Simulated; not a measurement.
# C₇H₉N: one molecule under many settings

How do the results and run time of C₇H₉N respond when the settings are drawn wide?

Computed with an electronic-structure code, Gaussian basis. Level: the settings change from run to run.

**1. The geometry**

The structure was relaxed beforehand with PBE0-D4 in a triple-zeta def2 set.

SMILES `N#CC1C=CCCC1`, 17 atoms, charge 0, spin multiplicity 1.

Atoms are counted from 1 here; the program's logs count them from 0.

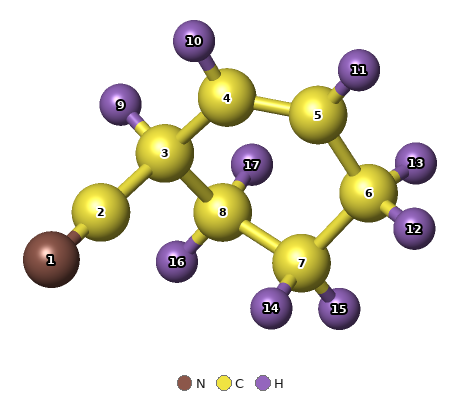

The geometry (nitrogen brown, carbon yellow, hydrogen purple); atoms are numbered from 1 in the order of the file.

Coordinates:

```
N     0.64106   -2.41240    2.14025
C     0.85710   -1.47549    1.50913
C     1.11234   -0.28007    0.70598
C     1.13945   -0.63596   -0.76045
C     0.17925   -0.27640   -1.60250
C    -1.05367    0.46703   -1.20186
C    -1.23792    0.50745    0.30811
C     0.07822    0.81302    1.00164
H     2.10601    0.07806    0.99994
H     1.99427   -1.20554   -1.10882
H     0.28377   -0.53559   -2.65233
H    -1.92407    0.00630   -1.67995
H    -1.00270    1.48591   -1.60890
H    -1.60945   -0.46131    0.65885
H    -1.99101    1.25077    0.57963
H    -0.05564    0.91410    2.08037
H     0.48298    1.76011    0.63091
```

**2. wB97X-V/def2-SVP**

Options: charge -1, multiplicity 2, a point charge of -1.00 e beside it.

in.yaml reads:

```yaml
crystal:
  periodic: [false, false, false]
  atoms:
    - {symbol: N, position_ang: [0.641059, -2.412398, 2.140252]}
    - {symbol: C, position_ang: [0.857104, -1.475487, 1.509129]}
    - {symbol: C, position_ang: [1.112342, -0.280065, 0.705982]}
    - {symbol: C, position_ang: [1.139446, -0.635964, -0.760448]}
    - {symbol: C, position_ang: [0.179248, -0.276396, -1.602501]}
    - {symbol: C, position_ang: [-1.053667, 0.467029, -1.201859]}
    - {symbol: C, position_ang: [-1.237916, 0.507455, 0.308110]}
    - {symbol: C, position_ang: [0.078216, 0.813016, 1.001637]}
    - {symbol: H, position_ang: [2.106006, 0.078061, 0.999941]}
    - {symbol: H, position_ang: [1.994273, -1.205542, -1.108825]}
    - {symbol: H, position_ang: [0.283770, -0.535588, -2.652330]}
    - {symbol: H, position_ang: [-1.924071, 0.006302, -1.679953]}
    - {symbol: H, position_ang: [-1.002699, 1.485906, -1.608903]}
    - {symbol: H, position_ang: [-1.609448, -0.461311, 0.658849]}
    - {symbol: H, position_ang: [-1.991009, 1.250769, 0.579627]}
    - {symbol: H, position_ang: [-0.055637, 0.914103, 2.080370]}
    - {symbol: H, position_ang: [0.482984, 1.760111, 0.630913]}
basis:
  gaussian: {orbitals: def2-SVP, point_charges: [{charge: -1.00, position_ang: [5.330, 0.267, -0.614]}]}
total_charge: -1
magnetization: {spin_polarized: true, initial_magnetization: 1}
hamiltonian: {xc: {name: wB97X-V}}
```

Run with:

```console
dft run in.yaml --threads 2 --pin off --events-out ev --progress --plain --max-ram 20480MiB --backend cpu
```

The program printed:

```text
Functional definition: wB97X-V
  name "wB97X-V"
  cite "Mardirossian & Head-Gordon, Phys. Chem. Chem. Phys. 16, 9904 (2014) doi:10.1039/C3CP54374A"
  cite "Becke, J. Chem. Phys. 107, 8554 (1997) doi:10.1063/1.475007"
  cite "Vydrov & Van Voorhis, J. Chem. Phys. 133, 244103 (2010) doi:10.1063/1.3521275"
  parameter omega = 0.3/bohr
  parameter cx = 0.167
  parameter cx1 = 0.603
  parameter cx2 = 1.194
  parameter css0 = 0.556
  parameter css1 = -0.257
  parameter cos0 = 1.219
  parameter cos1 = -1.850
  parameter b = 6.0
  parameter c = 0.01
  exchange = spin_sum(e_x_unif_sr(omega)*poly(b97_u_x, 1 - cx, cx1, cx2)) + cx*exact_x_sr(omega) + exact_x_lr(omega)
  correlation = spin_sum(e_c_pw_same_spin*poly(b97_u_same, css0, css1))
      + integral(e_c_pw_opposite_spin*poly(b97_u_opposite, cos0, cos1)) + vv10(b, c)
1800 factors; their error is unknown
420 factors; integrals over basis functions are off by at most 7.3e-6 eV
mean field evaluation 1: about -8876.4379 eV, gradient 3.2e1 eV
mean field evaluation 2: about -8875.7339 eV, gradient 3.8e1 eV
mean field evaluation 4: about -8881.5524 eV, gradient 2.2e0 eV
mean field evaluation 8: about -8881.5990 eV, gradient 2.5e-1 eV
mean field evaluation 16: about -8881.5526 eV, gradient 1.0e-2 eV
mean field evaluation 32: about -8881.3119 eV, gradient 1.2e0 eV
mean field -8881.55264852 eV, -326.3910397005 hartree, gradient 1.6e-5 eV, S^2 0.754933; 2 other end points of the search recorded, 0 dependent functions left out
reference -8881.55264686 eV, -326.3910396394 hartree; 30, 29 occupied and 127, 128 virtual orbitals, 1800 factors
Total energy: -8881.55264686 eV, -326.3910396394 hartree
```

Run time: 23 s. Hardware: 2 threads of AMD EPYC 7R13, shared host; peak memory 0.92 GiB.

⟨S²⟩ 0.755.

**3. B2GP-PLYP/def2-SVP**

This run has unrestricted orbitals, atoms shaken by 0.03 Å.

in.yaml reads:

```yaml
crystal:
  periodic: [false, false, false]
  atoms:
    - {symbol: N, position_ang: [0.570065, -2.418017, 2.167308]}
    - {symbol: C, position_ang: [0.899684, -1.489520, 1.517473]}
    - {symbol: C, position_ang: [1.067832, -0.253190, 0.726319]}
    - {symbol: C, position_ang: [1.128614, -0.615222, -0.723523]}
    - {symbol: C, position_ang: [0.168316, -0.248509, -1.652106]}
    - {symbol: C, position_ang: [-1.030145, 0.477072, -1.223908]}
    - {symbol: C, position_ang: [-1.188658, 0.517036, 0.309340]}
    - {symbol: C, position_ang: [0.072330, 0.788444, 1.030931]}
    - {symbol: H, position_ang: [2.086786, 0.071875, 1.024030]}
    - {symbol: H, position_ang: [2.000256, -1.214708, -1.101614]}
    - {symbol: H, position_ang: [0.240360, -0.567261, -2.694249]}
    - {symbol: H, position_ang: [-1.935106, 0.003892, -1.675172]}
    - {symbol: H, position_ang: [-1.023418, 1.478924, -1.631554]}
    - {symbol: H, position_ang: [-1.533669, -0.461108, 0.664529]}
    - {symbol: H, position_ang: [-2.021241, 1.254450, 0.629309]}
    - {symbol: H, position_ang: [-0.037625, 0.906604, 2.081240]}
    - {symbol: H, position_ang: [0.486723, 1.767823, 0.586207]}
basis:
  gaussian: {orbitals: def2-SVP}
magnetization: {spin_polarized: true, initial_magnetization: 0}
hamiltonian: {xc: {name: B2GP-PLYP}}
```

Launched as before.

The program printed, cut to the lines that bear on the results:

```text
Functional definition: B2GP-PLYP
  name "B2GP-PLYP"
  cite "Karton, Tarnopolsky, Lamère, Schatz & Martin, J. Phys. Chem. A 112, 12868 (2008) doi:10.1021/jp801805p"
  cite "Becke, Phys. Rev. A 38, 3098 (1988) doi:10.1103/PhysRevA.38.3098"
  cite "Lee, Yang & Parr, Phys. Rev. B 37, 785 (1988) doi:10.1103/PhysRevB.37.785"
[...]
1629 factors; integrals over basis functions are off by at most 1.4e-3 eV
[...]
mean field -8863.31222575 eV, -325.7207165274 hartree, gradient 6.2e-6 eV, S^2 0.000000; 2 other end points of the search recorded, 0 dependent functions left out
8 core orbitals not correlated: weight in the atoms' cores, before any rotation towards them, 1.000 or more for the frozen orbitals, at most 0.000 for the correlated occupied ones
reference -8863.31235840 eV, -325.7207214024 hartree; 21, 21 occupied and 128, 128 virtual orbitals, 1629 factors
second order -35.11546885 eV of doubles, -0.00000000 eV of singles
Total energy: -8875.95392719 eV, -326.1852904865 hartree
```

It took 11 s on 2 threads of AMD EPYC 7R13, shared host; peak memory 0.63 GiB.

⟨S²⟩ 0.000.

**4. SVWN5/def2-TZVPD**

Options: unrestricted orbitals, a grid of angular degree 23, relativity set to scalar, high accuracy.

in.yaml reads:

```yaml
crystal:
  periodic: [false, false, false]
  atoms:
    - {symbol: N, position_ang: [0.641059, -2.412398, 2.140252]}
    - {symbol: C, position_ang: [0.857104, -1.475487, 1.509129]}
    - {symbol: C, position_ang: [1.112342, -0.280065, 0.705982]}
    - {symbol: C, position_ang: [1.139446, -0.635964, -0.760448]}
    - {symbol: C, position_ang: [0.179248, -0.276396, -1.602501]}
    - {symbol: C, position_ang: [-1.053667, 0.467029, -1.201859]}
    - {symbol: C, position_ang: [-1.237916, 0.507455, 0.308110]}
    - {symbol: C, position_ang: [0.078216, 0.813016, 1.001637]}
    - {symbol: H, position_ang: [2.106006, 0.078061, 0.999941]}
    - {symbol: H, position_ang: [1.994273, -1.205542, -1.108825]}
    - {symbol: H, position_ang: [0.283770, -0.535588, -2.652330]}
    - {symbol: H, position_ang: [-1.924071, 0.006302, -1.679953]}
    - {symbol: H, position_ang: [-1.002699, 1.485906, -1.608903]}
    - {symbol: H, position_ang: [-1.609448, -0.461311, 0.658849]}
    - {symbol: H, position_ang: [-1.991009, 1.250769, 0.579627]}
    - {symbol: H, position_ang: [-0.055637, 0.914103, 2.080370]}
    - {symbol: H, position_ang: [0.482984, 1.760111, 0.630913]}
basis:
  gaussian: {orbitals: def2-TZVPD, final_grid: {core_spheres: 8, valence_spheres: 7, degree: 23}}
magnetization: {spin_polarized: true, initial_magnetization: 0}
hamiltonian: {xc: {name: SVWN5}, pseudopotentials: {relativity: scalar}}
accuracy: high
output: {forces: true}
```

Run with:

```console
dft run in.yaml --threads 2 --pin off --events-out ev --progress --plain --max-ram 20480MiB --backend cuda --devices 0, --max-vram 18GiB
```

The program printed, cut to the lines that bear on the results:

```text
Functional definition: SVWN5
  name "SVWN5"
  cite "Dirac, Proc. Camb. Phil. Soc. 26, 376 (1930) doi:10.1017/S0305004100016108"
  cite "Slater, Phys. Rev. 81, 385 (1951) doi:10.1103/PhysRev.81.385"
  cite "Vosko, Wilk & Nusair, Can. J. Phys. 58, 1200 (1980) doi:10.1139/p80-159"
[...]
6138 factors; integrals over basis functions are off by at most 3.8e-9 eV
[...]
mean field -8820.85028012 eV, -324.1602688072 hartree, gradient 2.5e-8 eV, S^2 0.000000; 0 other end points of the search recorded, 0 dependent functions left out
[...]
reference -8820.85028569 eV, -324.1602690119 hartree; 29, 29 occupied and 348, 348 virtual orbitals, 6138 factors
Total energy: -8820.85028569 eV, -324.1602690119 hartree
Relativity: scalar
Atom 0 at     0.641059    -2.412398     2.140252 Å, force    -0.147667    -0.620617     0.421235 eV/Å
[...]
Atom 7 at     0.078216     0.813016     1.001637 Å, force    -0.137854    -0.490525    -0.359827 eV/Å
Atom 8 at     2.106006     0.078061     0.999941 Å, force     0.310924     0.116100     0.081235 eV/Å
Atom 9 at     1.994273    -1.205542    -1.108825 Å, force     0.273247    -0.187535    -0.105653 eV/Å
Atom 10 at     0.283770    -0.535588    -2.652330 Å, force     0.035007    -0.075496    -0.332789 eV/Å
Atom 11 at    -1.924071     0.006302    -1.679953 Å, force    -0.244475    -0.119464    -0.144530 eV/Å
Atom 12 at    -1.002699     1.485906    -1.608903 Å, force     0.012881     0.287184    -0.119754 eV/Å
Atom 13 at    -1.609448    -0.461311     0.658849 Å, force    -0.084905    -0.308305     0.108523 eV/Å
Atom 14 at    -1.991009     1.250769     0.579627 Å, force    -0.211725     0.201721     0.081016 eV/Å
Atom 15 at    -0.055637     0.914103     2.080370 Å, force    -0.034987     0.016042     0.313916 eV/Å
Atom 16 at     0.482984     1.760111     0.630913 Å, force     0.121498     0.279120    -0.120105 eV/Å
Dipole moment:    -0.017797     0.751231    -0.506285 e Å
```

Run time: 9.5 s. Hardware: 1 × H100 (card shared with other runs) with 2 threads of AMD EPYC 7R13, shared host; peak host memory 1.5 GiB.

Largest force 1.171 eV/Å, dipole 4.35 D, ⟨S²⟩ 0.000.

**5. BHLYP/def2-SVPD**

This run has charge -1, multiplicity 2.

Edit in.yaml of step 4 so:

```diff
@@ -21,6 +21,5 @@
 basis:
-  gaussian: {orbitals: def2-TZVPD, final_grid: {core_spheres: 8, valence_spheres: 7, degree: 23}}
-magnetization: {spin_polarized: true, initial_magnetization: 0}
-hamiltonian: {xc: {name: SVWN5}, pseudopotentials: {relativity: scalar}}
-accuracy: high
-output: {forces: true}
+  gaussian: {orbitals: def2-SVPD}
+total_charge: -1
+magnetization: {spin_polarized: true, initial_magnetization: 1}
+hamiltonian: {xc: {name: BHLYP}}
```

Run with:

```console
dft run in.yaml --threads 2 --pin off --events-out ev --progress --plain --max-ram 20480MiB --backend cpu
```

The program printed:

```text
Functional definition: BHLYP
  name "BHLYP"
  cite "Becke, J. Chem. Phys. 98, 1372 (1993) doi:10.1063/1.464304"
  cite "Becke, Phys. Rev. A 38, 3098 (1988) doi:10.1103/PhysRevA.38.3098"
  cite "Lee, Yang & Parr, Phys. Rev. B 37, 785 (1988) doi:10.1103/PhysRevB.37.785"
  parameter a = 0.5
  exchange = (1 - a)*b88_x + a*exact_x
  correlation = lyp_c
2173 factors; their error is unknown
mean field evaluation 1: about -8875.8078 eV, gradient 3.4e1 eV
mean field evaluation 2: about -8871.9484 eV, gradient 4.5e1 eV
mean field evaluation 4: about -8881.5589 eV, gradient 2.2e0 eV
mean field evaluation 8: about -8881.6114 eV, gradient 3.6e-1 eV
mean field evaluation 16: about -8881.6573 eV, gradient 3.7e-1 eV
mean field evaluation 32: about -8881.6153 eV, gradient 6.5e-1 eV
mean field -8881.66278001 eV, -326.3950869582 hartree, gradient 9.7e-6 eV, S^2 0.751066; 6 other end points of the search recorded, 0 dependent functions left out
reference -8881.66299224 eV, -326.3950947575 hartree; 30, 29 occupied and 202, 203 virtual orbitals, 2173 factors
Total energy: -8881.66299224 eV, -326.3950947575 hartree
```

Run time: 42 s. Hardware: 2 threads of AMD EPYC 7R13, shared host; peak memory 1.5 GiB.

⟨S²⟩ 0.751.

**6. RPA/def2-TZVP**

This run has a grid of angular degree 47, a point charge of 1.00 e beside it.

Edit in.yaml of step 5 so:

```diff
@@ -21,5 +21,4 @@
 basis:
-  gaussian: {orbitals: def2-SVPD}
-total_charge: -1
-magnetization: {spin_polarized: true, initial_magnetization: 1}
-hamiltonian: {xc: {name: BHLYP}}
+  gaussian: {orbitals: def2-TZVP, final_grid: {core_spheres: 20, valence_spheres: 16, degree: 47}, point_charges: [{charge: 1.00, position_ang: [6.806, -0.359, 0.553]}]}
+hamiltonian: {xc: {name: HF}}
+correlation: {method: rpa}
```

Run with:

```console
dft run in.yaml --threads 2 --pin off --events-out ev --progress --plain --max-ram 20480MiB --backend cuda --devices 0, --max-vram 18GiB
```

The program printed:

```text
Functional definition: HF
  name "HF"
  cite "Fock, Z. Phys. 61, 126 (1930) doi:10.1007/BF01340294"
  parent pbe
  exchange = exact_x
  correlation = 0
2040 factors; integrals over basis functions are off by at most 1.0e-3 eV
mean field evaluation 1: about -8833.6438 eV, gradient 4.6e1 eV
mean field evaluation 2: about -8834.0771 eV, gradient 4.6e1 eV
mean field evaluation 4: about -8839.8180 eV, gradient 7.8e0 eV
mean field evaluation 8: about -8839.9891 eV, gradient 4.7e-1 eV
mean field -8839.99011892 eV, -324.8636449096 hartree, gradient 1.2e-6 eV, S^2 0.000000; 0 other end points of the search recorded, 0 dependent functions left out
8 core orbitals not correlated: weight in the atoms' cores, before any rotation towards them, 1.000 or more for the frozen orbitals, at most 0.000 for the correlated occupied ones
reference -8839.99011892 eV, -324.8636449096 hartree; 21, 21 occupied and 273, 273 virtual orbitals, 2040 factors
Total energy: -8881.17885612 eV, -326.3773030833 hartree
```

It took 2.6 s on 1 × H100 (card shared with other runs) with 2 threads of AMD EPYC 7R13, shared host; peak host memory 1.5 GiB.

**7. B97/def2-TZVP**

Options: charge +1, multiplicity 2, restricted open-shell orbitals.

Edit in.yaml of step 6 so:

```diff
@@ -21,4 +21,6 @@
 basis:
-  gaussian: {orbitals: def2-TZVP, final_grid: {core_spheres: 20, valence_spheres: 16, degree: 47}, point_charges: [{charge: 1.00, position_ang: [6.806, -0.359, 0.553]}]}
-hamiltonian: {xc: {name: HF}}
-correlation: {method: rpa}
+  gaussian: {orbitals: def2-TZVP}
+total_charge: 1
+magnetization: {spin_polarized: false, initial_magnetization: 1}
+hamiltonian: {xc: {name: B97}}
+output: {forces: true}
```

The command is unchanged.

The program printed, cut to the lines that bear on the results:

```text
Functional definition: B97
  name "B97"
  cite "Becke, J. Chem. Phys. 107, 8554 (1997) doi:10.1063/1.475007"
[...]
      + integral(e_c_pw_opposite_spin*poly(b97_u_opposite, cos0, cos1, cos2))
1811 factors; their error is unknown
[...]
mean field -8885.53159757 eV, -326.5372633812 hartree, gradient 1.3e-5 eV, S^2 0.750000; 8 other end points of the search recorded, 0 dependent functions left out
[...]
reference -8885.53162653 eV, -326.5372644452 hartree; 29, 28 occupied and 273, 274 virtual orbitals, 1811 factors
Total energy: -8885.53162653 eV, -326.5372644452 hartree
Atom 0 at     0.641059    -2.412398     2.140252 Å, force    -0.185803    -0.562452     0.403433 eV/Å
Atom 1 at     0.857104    -1.475487     1.509129 Å, force     0.226592     0.018057    -0.684346 eV/Å
Atom 2 at     1.112342    -0.280065     0.705982 Å, force     0.110905     0.603595    -0.022991 eV/Å
[...]
Atom 7 at     0.078216     0.813016     1.001637 Å, force    -0.070379     0.403654     0.123094 eV/Å
Atom 8 at     2.106006     0.078061     0.999941 Å, force     0.213543    -0.054884    -0.084016 eV/Å
Atom 9 at     1.994273    -1.205542    -1.108825 Å, force     0.025936    -0.210386    -0.059603 eV/Å
Atom 10 at     0.283770    -0.535588    -2.652330 Å, force     0.063658     0.077858    -0.146412 eV/Å
Atom 11 at    -1.924071     0.006302    -1.679953 Å, force    -0.076004     0.066364    -0.470608 eV/Å
Atom 12 at    -1.002699     1.485906    -1.608903 Å, force     0.085875     0.253220    -0.380623 eV/Å
Atom 13 at    -1.609448    -0.461311     0.658849 Å, force    -0.157374    -0.037958    -0.044771 eV/Å
Atom 14 at    -1.991009     1.250769     0.579627 Å, force     0.000782    -0.027758    -0.042657 eV/Å
Atom 15 at    -0.055637     0.914103     2.080370 Å, force     0.043023     0.000341    -0.013345 eV/Å
Atom 16 at     0.482984     1.760111     0.630913 Å, force     0.020384     0.087790     0.063563 eV/Å
Dipole moment:     0.116046     0.690812    -1.182571 e Å
```

Wall time 14 s (1 × H100 (card shared with other runs) with 2 threads of AMD EPYC 7R13, shared host); peak host memory 1 GiB.

Largest force 4.942 eV/Å.

**8. r2SCAN/aug-pcseg-2**

Options: rVV10 dispersion.

Edit in.yaml of step 7 so:

```diff
@@ -21,6 +21,4 @@
 basis:
-  gaussian: {orbitals: def2-TZVP}
-total_charge: 1
-magnetization: {spin_polarized: false, initial_magnetization: 1}
-hamiltonian: {xc: {name: B97}}
+  gaussian: {orbitals: aug-pcseg-2}
+hamiltonian: {xc: {name: r2SCAN}, dispersion: rvv10}
 output: {forces: true}
```

Same command.

The program printed, cut to the lines that bear on the results:

```text
Functional definition: r2SCAN+rVV10
  name "r2SCAN+rVV10"
  cite "Furness, Kaplan, Ning, Perdew & Sun, J. Phys. Chem. Lett. 11, 8208 (2020) doi:10.1021/acs.jpclett.0c02405"
  cite "Furness, Kaplan, Ning, Perdew & Sun, J. Phys. Chem. Lett. 11, 9248 (2020) doi:10.1021/acs.jpclett.0c03077"
  cite "Vydrov & Van Voorhis, J. Chem. Phys. 133, 244103 (2010) doi:10.1063/1.3521275"
  cite "Sabatini, Gorni & de Gironcoli, Phys. Rev. B 87, 041108(R) (2013) doi:10.1103/PhysRevB.87.041108"
  cite "Ning et al., Phys. Rev. B 106, 075422 (2022) doi:10.1103/PhysRevB.106.075422"
  parent "r2scan"
[...]
2149 factors; their error is unknown
[...]
mean field -8890.48314792 eV, -326.7192295001 hartree, gradient 7.4e-5 eV, S^2 0.000000; 0 other end points of the search recorded, 2 dependent functions left out
[...]
Atom 7 at     0.078216     0.813016     1.001637 Å, force    -0.010462     0.162770     0.110267 eV/Å
Atom 8 at     2.106006     0.078061     0.999941 Å, force     0.011604     0.003821     0.004038 eV/Å
Atom 9 at     1.994273    -1.205542    -1.108825 Å, force    -0.004943     0.001357     0.018355 eV/Å
Atom 10 at     0.283770    -0.535588    -2.652330 Å, force    -0.005724     0.008253     0.006315 eV/Å
Atom 11 at    -1.924071     0.006302    -1.679953 Å, force     0.006133     0.015689    -0.004493 eV/Å
Atom 12 at    -1.002699     1.485906    -1.608903 Å, force    -0.008508     0.001411    -0.002540 eV/Å
Atom 13 at    -1.609448    -0.461311     0.658849 Å, force     0.012425    -0.000598    -0.003458 eV/Å
Atom 14 at    -1.991009     1.250769     0.579627 Å, force     0.009323    -0.012480     0.000346 eV/Å
Atom 15 at    -0.055637     0.914103     2.080370 Å, force     0.004260    -0.000322    -0.013925 eV/Å
Atom 16 at     0.482984     1.760111     0.630913 Å, force     0.000956    -0.007178    -0.008361 eV/Å
Dipole moment:    -0.015312     0.754178    -0.511085 e Å
```

Wall time 14 s (1 × H100 (card shared with other runs) with 2 threads of AMD EPYC 7R13, shared host); peak host memory 1.6 GiB.

Largest force 0.549 eV/Å, dipole 4.38 D.

[end of part 1 of 2]
